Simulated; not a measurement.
**Run report: C2H6, single-point calculation**

System: C2H6.
Method: RKS B2PLYP (frozen core)/def2-TZVPP.

The geometry comes from this level: PBE0-D4/def2-TZVP.

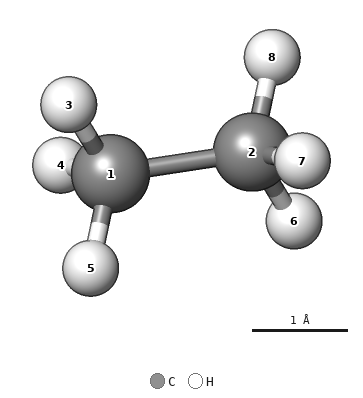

The input geometry (ball-and-stick view, seen at a tilt; atoms are numbered from 1 in the order of the input). Bond lengths as drawn: C–C 1.52 Å and C–H 1.09 Å.

Input:
```yaml
crystal:
  periodic: [false, false, false]
  atoms:
    - {symbol: C, position_ang: [0.259337, -0.722733, 1.278167]}
    - {symbol: C, position_ang: [0.461513, -1.897523, 0.337537]}
    - {symbol: H, position_ang: [0.886004, 0.126692, 0.995960]}
    - {symbol: H, position_ang: [-0.778498, -0.381047, 1.272204]}
    - {symbol: H, position_ang: [0.510969, -0.988177, 2.307790]}
    - {symbol: H, position_ang: [-0.167187, -2.745878, 0.618419]}
    - {symbol: H, position_ang: [1.498723, -2.241173, 0.345225]}
    - {symbol: H, position_ang: [0.211898, -1.631036, -0.692306]}
basis:
  gaussian: {orbitals: def2-TZVPP}
hamiltonian: {xc: {name: B2PLYP}}
```

Machine: 8 threads of Arm Neoverse V1, 23 GiB of memory available, shared host.

Launch command:
```bash
dft run in.yaml --threads 8 --pin off --events-out ev --progress --plain --max-ram 19148MiB
```

What the program printed:
```
Functional definition: B2PLYP
  name "B2PLYP"
  cite "Grimme, J. Chem. Phys. 124, 034108 (2006) doi:10.1063/1.2148954"
  cite "Becke, Phys. Rev. A 38, 3098 (1988) doi:10.1103/PhysRevA.38.3098"
  cite "Lee, Yang & Parr, Phys. Rev. B 37, 785 (1988) doi:10.1103/PhysRevB.37.785"
  parameter a = 0.53
  parameter c = 0.27
  exchange = (1 - a)*b88_x + a*exact_x
  correlation = (1 - c)*lyp_c + c*(mp2_os + mp2_ss)
822 factors; integrals over basis functions are off by at most 1.0e-3 eV
mean field evaluation 1: about -2163.2574 eV, gradient 4.3e1 eV
mean field evaluation 2: about -2163.2557 eV, gradient 4.3e1 eV
mean field evaluation 4: about -2167.4821 eV, gradient 1.6e0 eV
mean field evaluation 8: about -2167.4894 eV, gradient 3.9e-2 eV
mean field -2167.48944648 eV, -79.6537679811 hartree, gradient 6.7e-6 eV, S^2 0.000000; 0 other end points of the search recorded, 0 dependent functions left out
2 core orbitals not correlated: weight in the atoms' cores, before any rotation towards them, 1.000 or more for the frozen orbitals, at most 0.000 for the correlated occupied ones
reference -2167.48959595 eV, -79.6537734741 hartree; 7, 7 occupied and 137, 137 virtual orbitals, 822 factors
second order -12.05666738 eV of doubles, -0.00000000 eV of singles
Total energy: -2170.74489615 eV, -79.7734035497 hartree
```

Summary:

| quantity | value |
| --- | --- |
| outcome | converged |
| total energy | −2170.7449 eV |
| mean-field energy | −2167.4896 eV |
| SCF solution under orbital rotations | stable |
| wall time | 0.65 s (CPU time 3.7 s) |
| peak memory | 0.57 GiB |
